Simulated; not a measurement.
Run report: GdCoSi, single-point calculation

GdCoSi (P4/nmm, 6 atoms in the cell), computed with DFT PBE, scalar-relativistic, plane waves, PAW, spin-polarised.

The structure derives from a Materials Project entry. Figures and captions count atoms from 1; the log counts them from 0 in places.

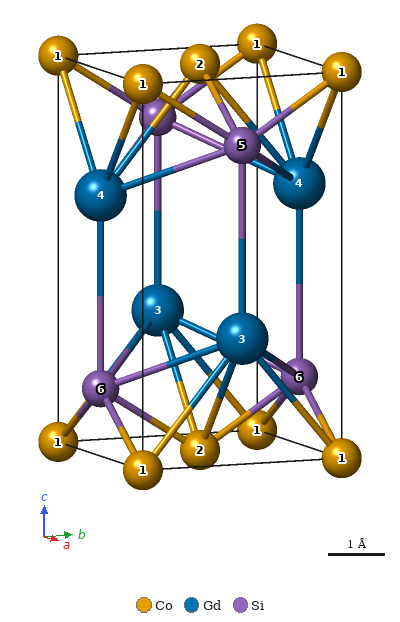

**Figure 1.** The input geometry (ball-and-stick view of the cell of the calculation, seen slightly off an axis; atoms are numbered from 1 in the order of the input). An atom can appear more than once, as a periodic image.

**Input**
```yaml
crystal:
  lattice:
    - [3.90149128, 0.0, 0.0]
    - [0.0, 3.90149128, 0.0]
    - [0.0, 0.0, 7.04483634]
  atoms:
    - { symbol: Co, position: [0.0, 0.0, 0.0], spin: 1.5 }
    - { symbol: Co, position: [0.5, 0.5, 0.0], spin: 1.5 }
    - { symbol: Gd, position: [0.0, 0.5, 0.32519204], spin: 7.0 }
    - { symbol: Gd, position: [0.5, 0.0, 0.67480796], spin: 7.0 }
    - { symbol: Si, position: [0.0, 0.5, 0.8252829] }
    - { symbol: Si, position: [0.5, 0.0, 0.1747171] }
basis:
  ecutwfc: 420
kpoints:
  mp_grid: { grid: [6, 6, 4] }
hamiltonian:
  xc: pbe
scf:
  occupations: { method: gaussian, width: 0.1 }
  lower_state_search: "off"
output:
  forces: true
  stress: true
  eigenvalues: true
  populations: true
  hubbard: { sites: [{ species: Gd, l: f }] }
magnetization:
  spin_polarized: true
```

Command:
```bash
dft run input.yaml --threads 8 --pin off --max-ram 14336MiB --backend cpu --events-out ev --progress --plain --runs-dir out
```

**The program's output**
```
Gd: projections on atomic orbitals take those of the free atom [Kr 4d10] 4f7 5s2 5p6 5d1 6s2, of charge +0.00 (hamiltonian.pseudopotentials.projection_atoms); the dataset's partial waves leave at most 2.5e-4 of an orbital's norm unspanned inside its sphere
Engine: dft, aarch64-unknown-linux-gnu
Pseudopotentials: kind: paw
Pseudopotential: Co, paw, valence charge 17, recommended cutoff 420 eV (normal), Co.paw
Pseudopotential: Gd, paw, valence charge 18, recommended cutoff 420 eV (normal), Gd.paw
Pseudopotential: Si, paw, valence charge 4, recommended cutoff 420 eV (normal), Si.paw
Functional definition: PBE
  parameter kappa = 0.804
  parameter beta = 0.06672455060314922
  exchange = pbe_x(kappa = kappa, mu = beta*pi^2/3)
  correlation = pbe_c(beta = beta)
Crystal: 6 atoms, lattice volume = 107.234 Å³
Basis set: ecut = 420 eV, 2127 PW (Γ), exchange–correlation on 54×54×96 points (8 copies of the dense FFT grid, shifted against one another)
Bands: 57, of which v1, the nominal top of the filled ones, is band 39 counted from 1 (38 counted from 0)
Symmetry: 16 space group operations
Space group: P4/nmm (ITA 129), of the structure as read, at distance tolerance 4.8e-5 Å
Magnetic group: BNS 129.411 (UNI 1071), of the structure as read, at distance tolerance 4.8e-5 Å
k-points: 30 of 144
Non-local potential: Co, projectors of the file, l = 0: 3, l = 1: 2, l = 2: 3, l = 3: 1
Non-local potential: Gd, projectors of the file, l = 0: 3, l = 1: 2, l = 2: 2, l = 3: 3
Non-local potential: Si, projectors of the file, l = 0: 2, l = 1: 2, l = 2: 2
PAW form: soft (Blöchl's): semilocal exchange-correlation on the pseudo side does not see the compensation charge
PAW one-centre angular grid: Co, 590 points (default); XC on 64 Gauss nodes
PAW one-centre angular grid: Gd, 590 points (default); XC on 64 Gauss nodes
PAW one-centre angular grid: Si, 110 points (default); XC on 64 Gauss nodes
Initial density: superposition of atomic densities (chi_scale 0.1, normalization cell, long waves kept (reshape's long-wave potential 0.10 eV rms))
Starting moments: Σ|m| = 17 μB on 4 of 6 sites
Initial wavefunctions: pseudopotential atomic-orbital guess
Functional: x = pbe(κ = 0.804, μ = 0.2195149727645171), c = pbe(β = 0.06672455060314922)
SCF iter   1: F=—  HF=-30188.948827 eV  |F-HF|=—  |Δ(HF+E_count)|=         —  Δρ=2.27e-1 (↑2.27e-1 ↓2.24e-1)  dr2=4.21e1  dr2_m=3.86e1  M=16.725 μB ∫|m|=17.047 μB  β_m=0.30  ethr=3.10e-3  ⟨swp⟩=6.2  Hψ=13179  notcnv=0  defer=5
preconditioner: auto → Kerker (q_TF=auto, 2.587 Å⁻¹)  [metal: Δε(μ)=0.017 eV  Ē_g=8.779 eV  σ=0.100 eV  W_gap=0.09  n_scr=36 (ndim 8)  ℏωp=27.3 eV  f_vac=0.000  D(μ)=8.60/eV (n_scr^D=108)]
spin=Collinear: Kerker preconditioning applied to the charge; magnetization (m = ρ↑ − ρ↓) channel mixes plain (no charge-response kernel on spin).
SCF iter   2: F=—  HF=-30192.453710 eV  |F-HF|=—  |Δ(HF+E_count)|=    3.50e0  Δρ=2.33e-1 (↑1.45e-1 ↓2.33e-1)  dr2=4.95e1  dr2_m=2.52e1  M=15.538 μB ∫|m|=15.664 μB  β_m=0.30  ethr=3.10e-3  ⟨swp⟩=3.2  Hψ=8713  notcnv=0  defer=287
SCF iter   3: F=—  HF=-30191.014903 eV  |F-HF|=—  |Δ(HF+E_count)|=    1.44e0  Δρ=1.23e-1 (↑9.98e-2 ↓1.23e-1)  dr2=1.88e0  dr2_m=1.21e1  M=15.783 μB ∫|m|=16.035 μB  β_m=0.30  ethr=3.10e-3  ⟨swp⟩=3.0  Hψ=7506  notcnv=0  defer=319
SCF iter   4: F=—  HF=-30191.761936 eV  |F-HF|=—  |Δ(HF+E_count)|=   7.47e-1  Δρ=8.42e-2 (↑8.42e-2 ↓7.74e-2)  dr2=2.81e-1  dr2_m=6.32e0  M=15.548 μB ∫|m|=15.824 μB  β_m=0.30  ethr=2.41e-3  ⟨swp⟩=3.0  Hψ=5929  notcnv=0  defer=306
SCF iter   5: F=—  HF=-30192.197083 eV  |F-HF|=—  |Δ(HF+E_count)|=   4.35e-1  Δρ=6.95e-2 (↑5.40e-2 ↓6.95e-2)  dr2=1.15e0  dr2_m=3.62e0  M=15.574 μB ∫|m|=15.813 μB  β_m=0.30  ethr=3.60e-4  ⟨swp⟩=2.5  Hψ=5839  notcnv=0  defer=306
SCF iter   6: F=—  HF=-30192.380349 eV  |F-HF|=—  |Δ(HF+E_count)|=   1.83e-1  Δρ=4.66e-2 (↑4.49e-2 ↓4.66e-2)  dr2=3.08e-2  dr2_m=2.05e0  M=15.438 μB ∫|m|=15.689 μB  β_m=0.30  ethr=3.60e-4  ⟨swp⟩=2.9  Hψ=6087  notcnv=0  defer=301
SCF iter   7: F=—  HF=-30192.518825 eV  |F-HF|=—  |Δ(HF+E_count)|=   1.38e-1  Δρ=3.96e-2 (↑3.96e-2 ↓2.96e-2)  dr2=1.96e-1  dr2_m=1.17e0  M=15.192 μB ∫|m|=15.458 μB  β_m=0.30  ethr=3.94e-5  ⟨swp⟩=2.0  Hψ=5619  notcnv=0  defer=301
SCF iter   8: F=—  HF=-30192.606869 eV  |F-HF|=—  |Δ(HF+E_count)|=   8.80e-2  Δρ=3.33e-2 (↑3.33e-2 ↓2.20e-2)  dr2=2.92e-1  dr2_m=7.29e-1  M=15.078 μB ∫|m|=15.338 μB  β_m=0.30  ethr=3.94e-5  ⟨swp⟩=2.0  Hψ=5617  notcnv=0  defer=301
Mixer restart at iter 8: flushing history
spin-set hold released at iteration 8 (site moments contracting): the magnetisation degrees of freedom join the quasi-Newton model from the next iteration; the mixer history was flushed
SCF iter   9: F=—  HF=-30192.655499 eV  |F-HF|=—  |Δ(HF+E_count)|=   4.86e-2  Δρ=2.54e-2 (↑1.64e-2 ↓2.54e-2)  dr2=1.67e-1  dr2_m=3.98e-1  M=15.103 μB ∫|m|=15.328 μB  β_m=0.54  ethr=3.94e-5  ⟨swp⟩=2.0  Hψ=6188  notcnv=0  defer=301
SCF iter  10: F=—  HF=-30192.800546 eV  |F-HF|=—  |Δ(HF+E_count)|=   1.45e-1  Δρ=3.68e-2 (↑3.68e-2 ↓1.10e-2)  dr2=2.13e0  dr2_m=2.08e-1  M=14.851 μB ∫|m|=15.088 μB  β_m=0.30  ethr=3.94e-5  ⟨swp⟩=2.2  Hψ=6691  notcnv=0  defer=302  recentre
SCF iter  11: F=—  HF=-30192.693583 eV  |F-HF|=—  |Δ(HF+E_count)|=   1.07e-1  Δρ=1.25e-2 (↑1.24e-2 ↓1.25e-2)  dr2=5.58e-3  dr2_m=1.52e-1  M=14.909 μB ∫|m|=15.122 μB  β_m=0.79  ethr=3.94e-5  ⟨swp⟩=2.1  Hψ=6669  notcnv=0  defer=314
SCF iter  12: F=—  HF=-30192.727487 eV  |F-HF|=—  |Δ(HF+E_count)|=   3.39e-2  Δρ=4.43e-3 (↑4.43e-3 ↓2.16e-3)  dr2=9.48e-3  dr2_m=8.98e-3  M=14.714 μB ∫|m|=14.970 μB  β_m=0.90  ethr=7.16e-6  ⟨swp⟩=2.0  Hψ=6565  notcnv=0  defer=314
SCF iter  13: F=—  HF=-30192.730940 eV  |F-HF|=—  |Δ(HF+E_count)|=   3.45e-3  Δρ=1.50e-3 (↑8.35e-4 ↓1.50e-3)  dr2=3.48e-3  dr2_m=3.25e-4  M=14.675 μB ∫|m|=15.063 μB  β_m=0.81  ethr=7.16e-6  ⟨swp⟩=2.0  Hψ=5920  notcnv=0  defer=314
SCF iter  14: F=—  HF=-30192.730394 eV  |F-HF|=—  |Δ(HF+E_count)|=   5.45e-4  Δρ=1.03e-3 (↑1.03e-3 ↓3.16e-4)  dr2=1.17e-3  dr2_m=2.27e-4  M=14.701 μB ∫|m|=15.057 μB  β_m=0.70  ethr=4.47e-6  ⟨swp⟩=2.0  Hψ=5448  notcnv=0  defer=314
SCF iter  15: F=—  HF=-30192.730218 eV  |F-HF|=—  |Δ(HF+E_count)|=   1.77e-4  Δρ=6.01e-4 (↑6.01e-4 ↓2.62e-4)  dr2=7.12e-4  dr2_m=4.68e-5  M=14.694 μB ∫|m|=15.061 μB  β_m=0.81  ethr=1.49e-6  ⟨swp⟩=2.0  Hψ=4784  notcnv=0  defer=308
SCF iter  16: F=—  HF=-30192.730201 eV  |F-HF|=—  |Δ(HF+E_count)|=   1.63e-5  Δρ=1.61e-4 (↑1.61e-4 ↓6.72e-5)  dr2=5.47e-5  dr2_m=2.65e-6  M=14.696 μB ∫|m|=15.072 μB  β_m=0.77  ethr=9.13e-7  ⟨swp⟩=1.5  Hψ=3292  notcnv=0  defer=308
SCF iter  17: F=—  HF=-30192.730214 eV  |F-HF|=—  |Δ(HF+E_count)|=   1.26e-5  Δρ=5.83e-5 (↑2.72e-5 ↓5.83e-5)  dr2=4.61e-6  dr2_m=5.61e-7  M=14.697 μB ∫|m|=15.074 μB  β_m=0.88  ethr=7.01e-8  ⟨swp⟩=1.8  Hψ=3574  notcnv=0  defer=308
SCF iter  18: F=—  HF=-30192.730215 eV  |F-HF|=—  |Δ(HF+E_count)|=   8.49e-7  Δρ=2.36e-5 (↑2.36e-5 ↓2.01e-5)  dr2=1.39e-6  dr2_m=6.47e-8  M=14.697 μB ∫|m|=15.076 μB  β_m=0.87  ethr=5.91e-9  ⟨swp⟩=2.0  Hψ=4320  notcnv=0  defer=308
SCF iter  19: F=-30192.730215 eV  HF=-30192.730215 eV  |F-HF|=1.29e-8  |Δ(HF+E_count)|=   1.18e-7  Δρ=7.33e-6 (↑7.33e-6 ↓4.27e-6)  dr2=3.94e-8  dr2_m=2.37e-8  M=14.698 μB ∫|m|=15.077 μB  ethr=1.28e-10  ⟨swp⟩=11.2  Hψ=16312  notcnv=0
SCF 1 converged in 19 iterations: F = -30192.730215 eV  dr2 = 3.94e-8
  greatest PAW one-centre occupation: 1.000 electrons in one spin orbital (limit 2), on the Co atom at site 1 (counted from 0), in its partial waves of l = 0
```

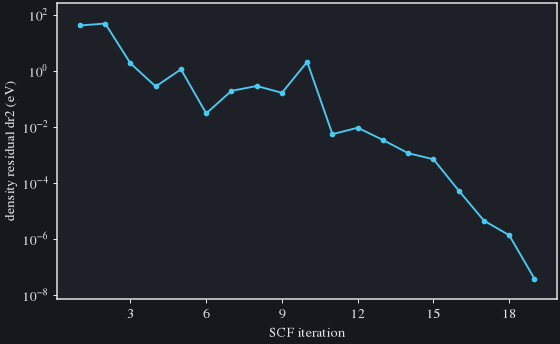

**Figure 2.** Convergence of the self-consistent field: density residual dr2 against the SCF iteration. The residual falls unevenly and jumps up by a factor of two or more 3 times on the way down.

```
SCF converged after 19 iterations
Magnetization: 14.6979 μB (46.3490 up, 31.6510 down)
Absolute magnetization: 15.0781 μB (∫|ρ↑−ρ↓|, with the PAW one-centre terms)
Spin contamination: 0.1141 ħ² per cell (⟨S²⟩ above its minimum at these occupations)
Per-site moments (μB) at R_I (Å): [(-0.07145062476962552, 0.9514729491846896), (-0.07145062476962558, 0.9514729491846896), (7.065086980620461, 1.219115003013866), (7.065086980620464, 1.219115003013866), (-0.01329913446696461, 0.9514729491846896), (-0.013299134466964275, 0.9514729491846898)]
Free energy (F): -30192.730215 eV
Harris-Foulkes:  -30192.730215 eV  (|F-HF|=1.29e-8)
Internal energy: -30192.707770 eV  (E = F + TS)
E sigma→0 (E₀):  -30192.718992 eV
Entropy (-TS):   -0.022445 eV (-3.741 meV/atom)
Fermi energy:    13.980357 eV
--- Per-component energies (eV) ---
  E_band       = -566.347234
  E_kinetic    = 1808.871635
  E_local      = -12716.203863  (includes V_loc(G=0)·N_el)
  E_nonlocal   = 1532.891321
  E_hartree    = 5508.105401
  E_xc         = -901.690421
  E_vxc        = -1018.765033  (∫ρ·V_xc dr)
  E_paw        = -16953.461687  (= ΣΔE_a)
  E_vpaw       = -1189.374155  (= ΣTr[D̂ρ^β])
  E_aug_tail   = 0.000164  (compensation charges beyond the density's cutoff)
  E_ewald      = -8471.220319
  E_smearing   = -0.022445  (= −TS)
  E_closure    = -0.000000  (closes the sum)
  Σ components = -30192.730215   (vs F -30192.730215, Δ=0.00e0)
--- Forces (eV/Å), atoms counted from 1 ---
  atom   1  Co     0.00000000     0.00000000    -0.00000000
  atom   2  Co     0.00000000     0.00000000     0.00000000
  atom   3  Gd     0.00000000     0.00000000    -0.14589525
  atom   4  Gd     0.00000000     0.00000000     0.14589525
  atom   5  Si     0.00000000     0.00000000    -0.31785846
  atom   6  Si     0.00000000     0.00000000     0.31785846
  max |Σ_I F_I| component: 5.55e-17 eV/Å
--- Stress (GPa, compression-positive) ---
        0.447768       0.000000       0.000000
        0.000000       0.447768       0.000000
        0.000000       0.000000       0.106885
  P = ⅓ Tr σ = 0.3341 GPa (3.341 kbar)
--- Band table (eV; the first three rows and the last of 60) ---
  k-point 0 ↑: bands = ["-80.8393", "-80.8298", "-44.2152", "-44.2152", "-44.1613", "-44.1613", "-44.0225", "-44.0110", "-30.7685", "-30.7372", "-8.3617", "-8.1944", "-8.1944", "-8.1199", "-8.0721", "-8.0721", "3.8548", "6.0608", "9.0695", "9.6196", "9.6435", "9.6465", "9.6465", "9.6571", "9.6574", "9.6574", "9.6956", "9.6956", "9.7001", "9.7065", "9.7065", "9.7080", "9.7185", "10.2095", "10.8676", "10.8676", "11.1785", "11.6314", "12.0486", "12.0486", "12.7446", "13.2004", "13.2453", "13.2453", "13.7793", "13.8470", "14.1066", "14.2554", "15.6749", "16.6890", "16.6890", "16.7506", "17.0112", "17.0112", "17.4792", "18.7882", "19.2133"]
  k-point 1 ↑: bands = ["-80.8393", "-80.8298", "-44.2152", "-44.2152", "-44.1613", "-44.1613", "-44.0225", "-44.0110", "-30.7683", "-30.7374", "-8.3524", "-8.1944", "-8.1944", "-8.1306", "-8.0721", "-8.0721", "3.9599", "5.9202", "9.1253", "9.6088", "9.6270", "9.6450", "9.6450", "9.6509", "9.6517", "9.6517", "9.6862", "9.6901", "9.7026", "9.7026", "9.7086", "9.7086", "9.7095", "10.0268", "10.8657", "10.8657", "11.1829", "11.7835", "12.0365", "12.0365", "12.9291", "13.1667", "13.2846", "13.2846", "13.3665", "13.6760", "13.8470", "14.9099", "16.2639", "16.3723", "16.3723", "16.6620", "17.2460", "17.2460", "17.5805", "19.0895", "19.3223"]
  k-point 2 ↑: bands = ["-80.8392", "-80.8298", "-44.2152", "-44.2152", "-44.1613", "-44.1613", "-44.0225", "-44.0110", "-30.7680", "-30.7376", "-8.3421", "-8.1945", "-8.1945", "-8.1423", "-8.0720", "-8.0720", "4.0832", "5.7570", "9.3847", "9.3906", "9.6402", "9.6441", "9.6441", "9.6467", "9.6467", "9.6616", "9.6667", "9.6972", "9.6972", "9.7081", "9.7081", "9.7110", "9.7110", "9.7978", "10.8639", "10.8639", "11.1873", "12.0243", "12.0243", "12.0258", "12.8079", "13.0362", "13.2298", "13.3265", "13.3265", "13.7227", "13.8470", "15.1920", "16.1549", "16.1549", "16.5895", "16.8203", "17.4212", "17.4212", "17.6658", "19.6929", "19.8977"]
  k-point 29 ↓: bands = ["-80.9187", "-80.9187", "-44.2976", "-44.2976", "-44.2326", "-44.2326", "-44.1118", "-44.1118", "-27.6087", "-27.6087", "-6.1587", "-6.1587", "-5.9508", "-5.9508", "-5.8828", "-5.8828", "6.3248", "6.3248", "9.0183", "9.0183", "11.2716", "11.2716", "11.7149", "11.7149", "11.9793", "11.9793", "12.2100", "12.2100", "12.8803", "12.8803", "12.9911", "12.9911", "14.2497", "14.2497", "14.8228", "14.8228", "14.8328", "14.8328", "14.9037", "14.9037", "14.9060", "14.9060", "14.9496", "14.9496", "14.9723", "14.9723", "14.9958", "14.9958", "15.3097", "15.3097", "19.6110", "19.6110", "20.1502", "20.1502", "20.2337", "20.2337", "20.3031"]
--- Löwdin populations: 6 sites ---
  site symbol       q [e]    m [muB]
     0     Co     16.5358    -0.0719
     1     Co     16.5358    -0.0719
     2     Gd     17.8666     7.4057
     3     Gd     17.8666     7.4057
     4     Si      4.3236    -0.0079
     5     Si      4.3236    -0.0079
  spilling = 0.007025 (of n_electrons = 78.000000)
--- Occupation matrices: 2 shells (Löwdin-built; ε = 2.00e-2, provisional) ---
  Gd2 f_4F: site group C4v (4mm)
  Gd2 f_4F up     Tr n = 6.9918  λ = 0.999 0.999 0.999 0.999 0.999 0.999 0.999  [7× z3 0.14 E(0.57)]
  Gd2 f_4F dn     Tr n = 0.1072  λ = 0.008 0.010 0.010 0.015 0.018 0.023 0.023  [7× z3 0.14 E(0.57)]
  Gd3 f_4F: site group C4v (4mm)
  Gd3 f_4F up     Tr n = 6.9918  λ = 0.999 0.999 0.999 0.999 0.999 0.999 0.999  [7× z3 0.14 E(0.57)]
  Gd3 f_4F dn     Tr n = 0.1072  λ = 0.008 0.010 0.010 0.015 0.018 0.023 0.023  [7× z3 0.14 E(0.57)]
  Tr n, λ and their labels are of the run-group-symmetrised matrices; stabiliser: 16 of 32 elements of G0×{1,Θ} (closed), max defect 2.7e-15 at τ = 4.2e-3
```

**File populations.tsv**
```
# site	symbol	l	j	q_up	q_dn
# orbitals = lowdin
# n_electrons = 78.000000
# spilling = 0.007025
# projection_atom_Gd: [Kr 4d10] 4f7 5s2 5p6 5d1 6s2
0	Co	0_3S	-	0.984770	0.984532
0	Co	0_4S	-	0.271612	0.275421
0	Co	1_3P	-	2.996237	2.995948
0	Co	2_3D	-	3.979324	4.047949
1	Co	0_3S	-	0.984770	0.984532
1	Co	0_4S	-	0.271612	0.275421
1	Co	1_3P	-	2.996237	2.995948
1	Co	2_3D	-	3.979324	4.047949
2	Gd	0_5S	-	0.981490	0.983932
2	Gd	0_6S	-	0.289023	0.229214
2	Gd	1_5P	-	2.989531	2.975228
2	Gd	2_5D	-	1.384337	0.934891
2	Gd	3_4F	-	6.991799	0.107193
3	Gd	0_5S	-	0.981490	0.983932
3	Gd	0_6S	-	0.289023	0.229214
3	Gd	1_5P	-	2.989531	2.975228
3	Gd	2_5D	-	1.384337	0.934891
3	Gd	3_4F	-	6.991799	0.107193
4	Si	0_3S	-	0.643152	0.649563
4	Si	1_3P	-	1.514714	1.516182
5	Si	0_3S	-	0.643152	0.649563
5	Si	1_3P	-	1.514714	1.516182
```

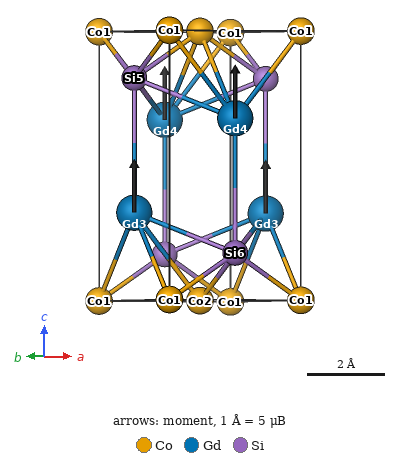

**Figure 3.** Magnetic moments of the sites as black arrows (ball-and-stick view of the cell of the calculation, seen at an oblique angle; atoms are numbered from 1 in the order of the input); small moments hardly show. The run is collinear, so the axis drawn is arbitrary. Site moments: Gd3, Gd4 (7.07 μB); Co1, Co2 (−0.07 μB). They are counted near the atoms and needn't add up to the moment of the cell.

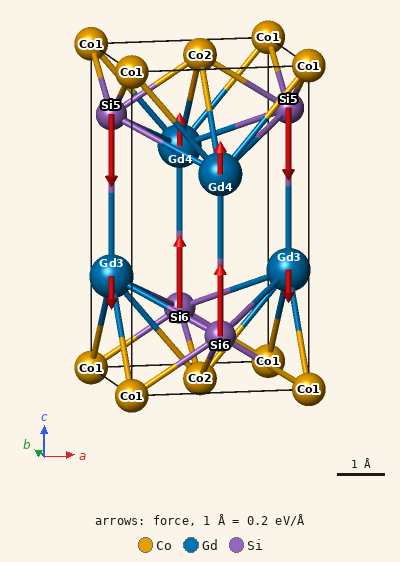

**Figure 4.** Forces on the atoms as red arrows (ball-and-stick view of the cell of the calculation, seen slightly off an axis; atoms are numbered from 1 in the order of the input). The largest act on Si5, Si6 (0.32 eV/Å); Gd3, Gd4 (0.15 eV/Å). The geometry is not a stationary point of this energy.

**Summary**

```json
{"quantity": "outcome", "value": "converged"}
{"quantity": "space group (tolerance 0.01 Å)", "value": "P4/nmm (129)"}
{"quantity": "electrons treated", "value": "78"}
{"quantity": "free energy", "value": "−30192.7302 eV"}
{"quantity": "Fermi energy", "value": "13.980 eV"}
{"quantity": "gap on the k-point mesh", "value": "none (metallic)"}
{"quantity": "net moment of the cell", "value": "14.70 μB"}
{"quantity": "integrated absolute moment", "value": "15.08 μB"}
{"quantity": "pressure", "value": "0.33 GPa"}
{"quantity": "largest force (length of the vector)", "value": "0.318 eV/Å"}
{"quantity": "hardware", "value": "8 threads of Arm Neoverse V2, 24 GiB of memory available, shared host"}
{"quantity": "wall time", "value": "6 s (CPU time 45 s)"}
{"quantity": "peak memory", "value": "0.77 GiB"}
```

The electronic state found may not be the lowest one.
